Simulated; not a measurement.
# InCl2Me (CH3Cl2In): trial inputs and their diagnosis

2 inputs were typed for InCl2Me (CH3Cl2In). Each is run as it stands; the log then has to tell whether the result can be used.

Computed with an electronic-structure code, Gaussian basis. Level: the settings change from run to run.

1 further run of the same task is left out (set aside as unsound or not needed). Runs told in other sessions of the task aren't counted.

### Step 1. The molecule

The structure was relaxed beforehand with r2SCAN-D4/def2-SVP. In takes a core potential in def2 sets; no spin-orbit term is included.

7 atoms, charge 0, spin multiplicity 1.

Atoms are counted from 1 here; the program's logs count them from 0.

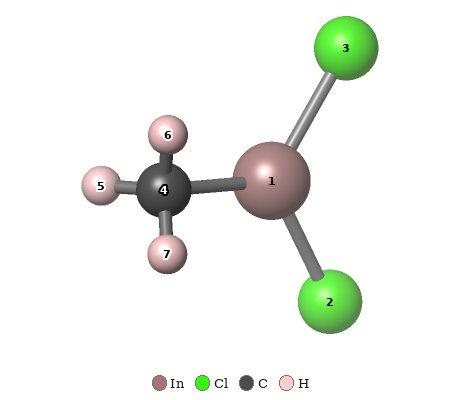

The structure; indium brown, chlorine green, carbon dark grey, hydrogen pink; atoms are numbered from 1 in the order of the file.

### Step 2. Attempt 1

Input file in.yaml:

```yaml
crystal:
  periodic: [false, false, false]
  atoms:
    - {symbol: In, position_ang: [1.091474, 1.901848, 0.003801]}
    - {symbol: Cl, position_ang: [6.250851, 2.304344, 0.059464]}
    - {symbol: Cl, position_ang: [-1.155073, 6.563101, -0.092679]}
    - {symbol: C, position_ang: [-1.258997, -2.183966, 0.021702]}
    - {symbol: H, position_ang: [-1.422649, -2.958090, -2.263703]}
    - {symbol: H, position_ang: [-3.469182, -1.831008, 0.929706]}
    - {symbol: H, position_ang: [-0.036425, -3.796229, 1.341688]}
basis:
  gaussian: {orbitals: def2-SVP}
total_charge: 1
magnetization: {spin_polarized: true, initial_magnetization: 1}
hamiltonian: {xc: {name: HF}}
scf: {omitted_lower_state_checks: [starts]}
output: {forces: true}
```

Run with:

```console
dft run in.yaml --threads 4 --pin off --events-out ev --progress --plain --max-ram 3916MiB
```

What it wrote, cut to the lines that bear on the results:

```text
Functional definition: HF
  name "HF"
  cite "Fock, Z. Phys. 61, 126 (1930) doi:10.1007/BF01340294"
  parent pbe
[...]
954 factors; integrals over basis functions are off by at most 3.7e-4 eV
[...]
mean field -31206.05281427 eV, -1146.8012887021 hartree, gradient 1.1e-10 eV, S^2 3.596808; 0 other end points of the search recorded, 0 dependent functions left out
[...]
reference -31206.05281427 eV, -1146.8012887021 hartree; 32, 31 occupied and 59, 60 virtual orbitals, 954 factors
Total energy: -31206.05281427 eV, -1146.8012887021 hartree
Atom 0 at     1.091474     1.901848     0.003801 Å, force     0.033034     0.055777    -0.003926 eV/Å
Atom 1 at     6.250851     2.304344     0.059464 Å, force    -0.050920    -0.003847    -0.000553 eV/Å
Atom 2 at    -1.155073     6.563101    -0.092679 Å, force     0.022274    -0.045878     0.000953 eV/Å
Atom 3 at    -1.258997    -2.183966     0.021702 Å, force    -0.050725    -0.082417     0.015857 eV/Å
Atom 4 at    -1.422649    -2.958090    -2.263703 Å, force     0.008703     0.030164     0.068112 eV/Å
Atom 5 at    -3.469182    -1.831008     0.929706 Å, force     0.082190    -0.013511    -0.033105 eV/Å
Atom 6 at    -0.036425    -3.796229     1.341688 Å, force    -0.044556     0.059712    -0.047337 eV/Å
Dipole moment:    -0.302854    -0.527851     0.000373 e Å
Checks for a lower state left out: starts
```

It took 7.5 s on 4 threads of Arm Neoverse V2, shared host.

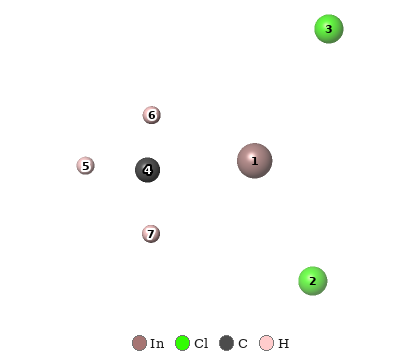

The geometry of this input.

Diagnosis: The run converged, but a converged run isn't a right one. The geometry is stretched to more than twice its size. The shortest distance is 2.42 Å (C4–H6), against 1.10 Å in the relaxed molecule. It also asks for charge 1 and multiplicity 2, another species or state than the molecule above. Its energy is no property of the relaxed molecule. Cure: use the relaxed coordinates, and set charge and spin to those of the species named.

### Step 3. Attempt 2

Input file in.yaml:

```yaml
crystal:
  periodic: [false, false, false]
  atoms:
    - {symbol: In, position_ang: [0.670229, 0.817585, 0.023856]}
    - {symbol: Cl, position_ang: [2.916531, 1.027465, 0.061367]}
    - {symbol: Cl, position_ang: [-0.510636, 2.942793, -0.015692]}
    - {symbol: C, position_ang: [-0.625136, -0.951176, 0.023304]}
    - {symbol: H, position_ang: [-0.574945, -1.245417, -0.948047]}
    - {symbol: H, position_ang: [-1.746846, -0.784450, 0.441295]}
    - {symbol: H, position_ang: [-0.115336, -1.813159, 0.586992]}
basis:
  gaussian: {orbitals: def2-mTZVP}
total_charge: -1
magnetization: {spin_polarized: true, initial_magnetization: 1}
hamiltonian: {xc: {name: r2SCANh}, dispersion: d3bjatm}
scf: {lower_state_search: off}
relax: {f_tol: 0.001, max_steps: 2}
output: {forces: true}
```

Launched as before.

What it wrote:

```text
Functional definition: r2SCANh
  name "r2SCANh"
  cite "Bursch, Neugebauer, Ehlert & Grimme, J. Chem. Phys. 156, 134105 (2022) doi:10.1063/5.0086040"
  cite "Furness, Kaplan, Ning, Perdew & Sun, J. Phys. Chem. Lett. 11, 8208 (2020) doi:10.1021/acs.jpclett.0c02405"
  cite "Furness, Kaplan, Ning, Perdew & Sun, J. Phys. Chem. Lett. 11, 9248 (2020) doi:10.1021/acs.jpclett.0c03077"
  parent r2scan
  parameter a = 0.1
  parameter k0 = 0.174
  parameter k1 = 0.065
  parameter a1 = 4.9479
  exchange = (1 - a)*r2scan_x(k0 = k0, k1 = k1, a1 = a1) + a*exact_x
  correlation = r2scan_c
these checks for a lower state are left out or cut short: stability, starts, cluster_reference, orbital_swaps, neighbouring_geometries, increment
1166 factors; integrals over basis functions are off by at most 5.4e-4 eV
mean field evaluation 1: about -31302.4865 eV, gradient 3.2e1 eV
mean field evaluation 2: about -31289.7472 eV, gradient 5.1e1 eV
mean field evaluation 4: about -31307.7229 eV, gradient 4.1e0 eV
mean field evaluation 8: about -31307.8353 eV, gradient 1.6e-1 eV
mean field evaluation 16: about -31307.8359 eV, gradient 1.6e-3 eV
mean field -31307.83586227 eV, -1150.5417467252 hartree, gradient 7.7e-6 eV, S^2 0.756096; 0 other end points of the search recorded, 0 dependent functions left out
the calculation of the forces begins
reference -31307.83588901 eV, -1150.5417477077 hartree; 33, 32 occupied and 75, 76 virtual orbitals, 1166 factors
relax step   1: F+E_penalty+E_count = -31307.88554150 eV  Δ(F+E_penalty+E_count) = +0.000e0 eV  max|allowed force component| = 5.304e0 eV/Å  Δτ_max = 0.0000 Å  (19 SCF iters, accepted)
these checks for a lower state are left out or cut short: stability, starts, cluster_reference, orbital_swaps, neighbouring_geometries, increment
1166 factors; integrals over basis functions are off by at most 5.1e-4 eV
mean field evaluation 32: about -31309.0180 eV, gradient 1.8e-6 eV
mean field -31309.01804929 eV, -1150.5851912967 hartree, gradient 2.8e-6 eV, S^2 0.756182; 0 other end points of the search recorded, 0 dependent functions left out
the calculation of the forces begins
reference -31309.01807492 eV, -1150.5851922385 hartree; 33, 32 occupied and 75, 76 virtual orbitals, 1166 factors
relax step   2: F+E_penalty+E_count = -31309.06634165 eV  Δ(F+E_penalty+E_count) = -1.181e0 eV  max|allowed force component| = 1.563e0 eV/Å  Δτ_max = 0.1968 Å  (26 SCF iters, accepted)
Error: geometry relaxation did not converge after 2 steps: max|allowed force component| = 1.56e0 eV/Å (threshold 1.0e-3). Raise `relax.max_steps` over both its present limit and 2, loosen `relax.f_tol`, or start from a geometry closer to equilibrium. Where this run's directory can be resumed (`checkpoint.write`), a resume goes on for up to `relax.max_steps` more
```

It took 6 s on 4 threads of Arm Neoverse V2, shared host.

**Diagnosis.** It stopped unconverged. The relaxation is allowed too few steps for its threshold. The start was also shaken off the relaxed geometry, so there is far to go. It also asks for charge -1 and multiplicity 2, another species or state than the molecule above. Cure: raise relax.max_steps, and set charge and spin to those of the species named.

### Step 4. Summary

| attempt | level | ended | cause | time |
| --- | --- | --- | --- | --- |
| 1 | HF/def2-SVP | converged | the geometry is stretched to more than twice its size | 7.5 s |
| 2 | r2SCANh/def2-mTZVP | not converged | the relaxation is allowed too few steps for its threshold | 6 s |

**Reading.** 1 converged, 1 not converged. The dangerous case is the input that converges on a wrong geometry, charge, spin, basis or grid: often only a look at the input shows it.
